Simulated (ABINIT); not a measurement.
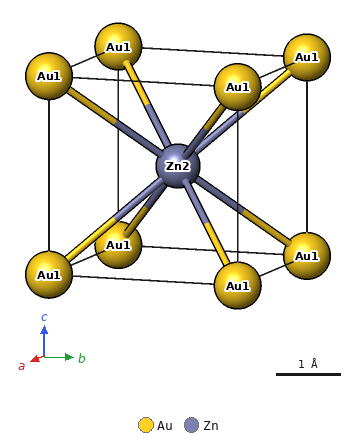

The structure as given in the input (ball-and-stick view of the cell of the calculation, seen slightly off an axis; atoms are numbered from 1 in the order of the input). An atom can appear more than once, as a periodic image. Near neighbours in the periodic cell (some may lie outside the picture): Au has 8 Zn at 2.73 Å; Zn has 8 Au at 2.73 Å.

Positron calculation, with input and output: ZnAu (part 1 of 2)

The run: positron calculation of ZnAu (Pm-3m, 2 atoms in the cell). Method and program: Kohn-Sham DFT of a periodic cell, LDA, JTH PAW LDA v2.0, no spin polarisation (ABINIT 10.8.3).

The structure derives from an entry of the Crystallography Open Database.

What the program printed
```
.Version 10.8.3 of ABINIT
 DATASET    1 : space group Pm -3 m (#221); Bravais cP (primitive cubic)
================================================================================
 Values of the parameters that define the memory need for DATASET  1.
     intxc =       0    ionmov =       0      iscf =      17    lmnmax =      18
     lnmax =       6     mgfft =      24  mpssoang =       3    mqgrid =    3001
     natom =       2  nloc_mem =       2    nspden =       1   nspinor =       1
    nsppol =       1      nsym =      48    n1xccc =       1    ntypat =       2
    occopt =       3   xclevel =       1
       mpw =         655          nfft =       13824          nkpt =          20
 PAW method is used; the additional fine FFT grid is defined by:
   mgfftf=        32    nfftf =     32768
================================================================================
================================================================================

 DATASET    2 : space group Pm -3 m (#221); Bravais cP (primitive cubic)
================================================================================
 Values of the parameters that define the memory need for DATASET  2.
     intxc =       0    ionmov =       0      iscf =      17    lmnmax =      18
     lnmax =       6     mgfft =      24  mpssoang =       3    mqgrid =    3001
     natom =       2  nloc_mem =       2    nspden =       1   nspinor =       1
    nsppol =       1      nsym =      48    n1xccc =       1    ntypat =       2
    occopt =       2   xclevel =       1
       mpw =         310          nfft =       13824          nkpt =           1
 PAW method is used; the additional fine FFT grid is defined by:
   mgfftf=        32    nfftf =     32768
================================================================================
================================================================================

--------------------------------------------------------------------------------
------------- Echo of variables that govern the present computation ------------
--------------------------------------------------------------------------------
 -outvars: echo values of preprocessed input variables --------
            acell      1.8897261259E+00  1.8897261259E+00  1.8897261259E+00 Bohr
              amu      1.96966540E+02  6.53900000E+01
             ecut      1.60000000E+01 Hartree
           getden1          0
           getden2          1
              ixc           7
      ixcpositron1          1
      ixcpositron2         11
           jdtset        1    2
           kptopt1          1
           kptopt2          0
         kptrlatt        6    0    0      0    6    0      0    0    6
          kptrlen1     3.56818087E+01
          kptrlen2     3.00000000E+01
            natom           2
            nband1         16
            nband2          1
           ndtset           2
            ngfft          24      24      24
          ngfftdg          32      32      32
             nkpt1         20
             nkpt2          1
            nline1          4
            nline2         10
           nnsclo1          0
           nnsclo2          2
            nstep          80
             nsym          48
           ntypat           2
           occopt1          3
           occopt2          2
        optforces1          2
        optforces2          0
        optstress1          1
        optstress2          0
        pawecutdg      3.20000000E+01 Hartree
         positron1          0
         positron2          1
           prtden1          1
           prtden2          0
        prtebands           0
           prteig           0
            prtwf           0
            rprim      3.1470000000E+00  0.0000000000E+00  0.0000000000E+00
                       0.0000000000E+00  3.1470000000E+00  0.0000000000E+00
                       0.0000000000E+00  0.0000000000E+00  3.1470000000E+00
           shiftk1     0.00000000E+00  0.00000000E+00  0.00000000E+00
           shiftk2     5.00000000E-01  5.00000000E-01  5.00000000E-01
          spgroup         221
           toldfe1     0.00000000E+00 Hartree
           toldfe2     1.00000000E-07 Hartree
           tolvrs1     1.00000000E-10
           tolvrs2     0.00000000E+00
           tsmear1     3.67493000E-03 Hartree
           tsmear2     1.00000000E-02 Hartree
            typat      1  2
           useylm           1
           xangst      0.0000000000E+00  0.0000000000E+00  0.0000000000E+00
                       1.5735000000E+00  1.5735000000E+00  1.5735000000E+00
            xcart      0.0000000000E+00  0.0000000000E+00  0.0000000000E+00
                       2.9734840591E+00  2.9734840591E+00  2.9734840591E+00
             xred      0.0000000000E+00  0.0000000000E+00  0.0000000000E+00
                       5.0000000000E-01  5.0000000000E-01  5.0000000000E-01
            znucl       79.00000   30.00000

================================================================================

 chkinp: Checking input parameters for consistency, jdtset=   1.

 chkinp: Checking input parameters for consistency, jdtset=   2.

================================================================================
== DATASET  1 ==================================================================

--- !DatasetInfo
iteration_state: {dtset: 1, }
dimensions: {natom: 2, nkpt: 20, mband: 16, nsppol: 1, nspinor: 1, nspden: 1, mpw: 655, }
cutoff_energies: {ecut:  16.0, pawecutdg:  32.0, }
electrons: {nelect:   2.30000000E+01, charge:   0.00000000E+00, occopt:   3.00000000E+00, tsmear:   3.67493000E-03, }
meta: {optdriver: 0, ionmov: 0, optcell: 0, iscf: 17, paral_kgb: 0, }
...

 Exchange-correlation functional for the present dataset will be:
  LDA: Perdew-Wang 92 LSD fit to Ceperley-Alder data - ixc=7
  J.P.Perdew and Y.Wang, PRB 45, 13244 (1992)

 Real(R)+Recip(G) space primitive vectors, cartesian coordinates (Bohr,Bohr^-1):
 R(1)=  5.9469681  0.0000000  0.0000000  G(1)=  0.1681529  0.0000000  0.0000000
 R(2)=  0.0000000  5.9469681  0.0000000  G(2)=  0.0000000  0.1681529  0.0000000
 R(3)=  0.0000000  0.0000000  5.9469681  G(3)=  0.0000000  0.0000000  0.1681529
 Unit cell volume ucvol=  2.1032303E+02 bohr^3
 Angles (23,13,12)=  9.00000000E+01  9.00000000E+01  9.00000000E+01 degrees

 Coarse grid specifications (used for wave-functions):

 getcut: wavevector=  0.0000  0.0000  0.0000  ngfft=  24  24  24
         ecut(hartree)=     16.000   => boxcut(ratio)=   2.24125

 getcut : COMMENT -
  Note that boxcut > 2.2 ; recall that boxcut=Gcut(box)/Gcut(sphere) = 2
  is sufficient for exact treatment of convolution.
  Such a large boxcut is a waste : you could raise ecut
  e.g. ecut=   20.092826 Hartrees makes boxcut=2

 Fine grid specifications (used for densities):

 getcut: wavevector=  0.0000  0.0000  0.0000  ngfft=  32  32  32
         ecut(hartree)=     32.000   => boxcut(ratio)=   2.11307

--- Pseudopotential description ------------------------------------------------
- pspini: atom type   1  psp file is ./Au.LDA_PW-JTH.xml
 Pseudopotential format is: paw10
 basis_size (lnmax)=  6 (lmn_size= 18), orbitals=   0   0   1   1   2   2
 Spheres core radius: rc_sph= 2.50869560
 Shapefunction is SIN type: shapef(r)=[sin(pi*r/rshp)/(pi*r/rshp)]**2
 Radius for shape functions =  2.26305713
 Compensation charge density is not taken into account in XC energy/potential

- pspini: atom type   2  psp file is ./Zn.LDA_PW-JTH.xml
 Pseudopotential format is: paw10
 basis_size (lnmax)=  6 (lmn_size= 18), orbitals=   0   0   1   1   2   2
 Spheres core radius: rc_sph= 2.30769763
 Shapefunction is SIN type: shapef(r)=[sin(pi*r/rshp)/(pi*r/rshp)]**2
 Radius for shape functions =  1.80965103
 Compensation charge density is not taken into account in XC energy/potential

   9.51405598E+02                                ecore*ucvol(ha*bohr**3)
--------------------------------------------------------------------------------

================================================================================

--- !BeginCycle
iteration_state: {dtset: 1, }
solver: {iscf: 17, nstep: 80, nline: 4, wfoptalg: 10, }
tolerances: {tolvrs: 1.00E-10, }
...

     iter   Etot(hartree)      deltaE(h)  residm     nres2
 ETOT  1  -98.599818988774    -9.860E+01 2.187E+00 1.060E+01
 ETOT  2  -98.900497329844    -3.007E-01 2.133E-01 6.636E+00
 ETOT  3  -98.835473003762     6.502E-02 3.713E-01 1.725E+00
 ETOT  4  -98.856775328851    -2.130E-02 3.560E-02 4.789E-01
 ETOT  5  -98.862111736125    -5.336E-03 4.330E-02 5.310E-01
 ETOT  6  -98.869788965046    -7.677E-03 6.971E-03 1.867E+00
 ETOT  7  -98.862005855401     7.783E-03 1.119E-02 4.013E-01
 ETOT  8  -98.861200333361     8.055E-04 5.763E-03 2.510E-01
 ETOT  9  -98.860991258788     2.091E-04 5.363E-03 1.335E-01
 ETOT 10  -98.860080112117     9.111E-04 2.024E-03 4.026E-03
 ETOT 11  -98.860230199722    -1.501E-04 5.295E-03 2.491E-03
 ETOT 12  -98.860343749161    -1.135E-04 1.370E-03 5.530E-03
 ETOT 13  -98.860507608208    -1.639E-04 2.328E-03 3.454E-02
 ETOT 14  -98.860367690317     1.399E-04 2.916E-03 1.161E-02
 ETOT 15  -98.860327665076     4.003E-05 7.580E-04 2.714E-03
 ETOT 16  -98.860319558871     8.106E-06 2.220E-03 2.338E-04
 ETOT 17  -98.860324502817    -4.944E-06 2.205E-04 1.062E-04
 ETOT 18  -98.860324771422    -2.686E-07 1.480E-03 1.292E-04
 ETOT 19  -98.860325028765    -2.573E-07 2.019E-04 1.665E-04
 ETOT 20  -98.860325457240    -4.285E-07 1.523E-03 1.990E-04
 ETOT 21  -98.860324888806     5.684E-07 1.633E-04 4.225E-05
 ETOT 22  -98.860324635945     2.529E-07 1.351E-03 2.441E-06
 ETOT 23  -98.860324654255    -1.831E-08 8.793E-05 1.328E-06
 ETOT 24  -98.860324679184    -2.493E-08 9.034E-04 6.477E-07
 ETOT 25  -98.860324688288    -9.104E-09 9.411E-05 1.074E-06
 ETOT 26  -98.860324686307     1.981E-09 3.545E-04 6.917E-07
 ETOT 27  -98.860324684906     1.402E-09 1.529E-04 1.668E-08
 ETOT 28  -98.860324687438    -2.532E-09 3.079E-04 4.750E-08
 ETOT 29  -98.860324688239    -8.009E-10 1.923E-04 4.987E-09
 ETOT 30  -98.860324688596    -3.574E-10 2.619E-04 5.864E-09
 ETOT 31  -98.860324688626    -3.001E-11 1.773E-04 3.370E-10
 ETOT 32  -98.860324688656    -2.925E-11 2.141E-04 5.008E-10
 ETOT 33  -98.860324688663    -7.319E-12 1.537E-04 1.550E-10
 ETOT 34  -98.860324688665    -2.444E-12 1.672E-04 2.340E-10
 ETOT 35  -98.860324688665     6.395E-13 1.257E-04 1.501E-10
 ETOT 36  -98.860324688664     5.684E-13 1.269E-04 7.247E-12

 At SCF step   36       nres2   =  7.25E-12 < tolvrs=  1.00E-10 =>converged.

 Cartesian components of stress tensor (hartree/bohr^3)
  sigma(1 1)=  2.39697617E-04  sigma(3 2)=  0.00000000E+00
  sigma(2 2)=  2.39697617E-04  sigma(3 1)=  0.00000000E+00
  sigma(3 3)=  2.39697617E-04  sigma(2 1)=  0.00000000E+00

--- !ResultsGS
iteration_state: {dtset: 1, }
comment   : Summary of ground state results
lattice_vectors:
- [  5.9469681,   0.0000000,   0.0000000, ]
- [  0.0000000,   5.9469681,   0.0000000, ]
- [  0.0000000,   0.0000000,   5.9469681, ]
lattice_lengths: [   5.94697,    5.94697,    5.94697, ]
lattice_angles: [ 90.000,  90.000,  90.000, ] # degrees, (23, 13, 12)
lattice_volume:   2.1032303E+02
convergence: {deltae:  5.684E-13, res2:  7.247E-12, residm:  1.269E-04, diffor: null, }
etotal    :  -9.88603247E+01
entropy   :   0.00000000E+00
fermie    :   3.55278487E-01
cartesian_stress_tensor: # hartree/bohr^3
- [  2.39697617E-04,   0.00000000E+00,   0.00000000E+00, ]
- [  0.00000000E+00,   2.39697617E-04,   0.00000000E+00, ]
- [  0.00000000E+00,   0.00000000E+00,   2.39697617E-04, ]
pressure_GPa:  -7.0521E+00
xred      :
- [  0.0000E+00,   0.0000E+00,   0.0000E+00, Au]
- [  5.0000E-01,   5.0000E-01,   5.0000E-01, Zn]
cartesian_forces: # hartree/bohr
- [ -0.00000000E+00,  -0.00000000E+00,  -0.00000000E+00, ]
- [ -0.00000000E+00,  -0.00000000E+00,  -0.00000000E+00, ]
force_length_stats: {min:   0.00000000E+00, max:   0.00000000E+00, mean:   0.00000000E+00, }
...

 Integrated electronic density in atomic spheres:
 ------------------------------------------------
 Atom  Sphere_radius  Integrated_density
    1        2.50870          9.55553531
    2        2.30770         10.77663906

================================================================================

 ----iterations are completed or convergence reached----

 Mean square residual over all n,k,spin=   41.723E-08; max=  12.688E-05
 reduced coordinates (array xred) for    2 atoms
       0.000000000000      0.000000000000      0.000000000000
       0.500000000000      0.500000000000      0.500000000000
 rms dE/dt=  0.0000E+00; max dE/dt=  0.0000E+00; dE/dt below (all hartree)
    1       0.000000000000      0.000000000000      0.000000000000
    2       0.000000000000      0.000000000000      0.000000000000

 cartesian coordinates (angstrom) at end:
    1      0.00000000000000     0.00000000000000     0.00000000000000
    2      1.57350000000000     1.57350000000000     1.57350000000000
```

The ABINIT run behind this (2 atoms in its input) took 10 s (wall time) on one thread of AMD EPYC 9R45 (Zen 5). The command was `abinit run.abi > log 2>&1`. The host was shared with other jobs.
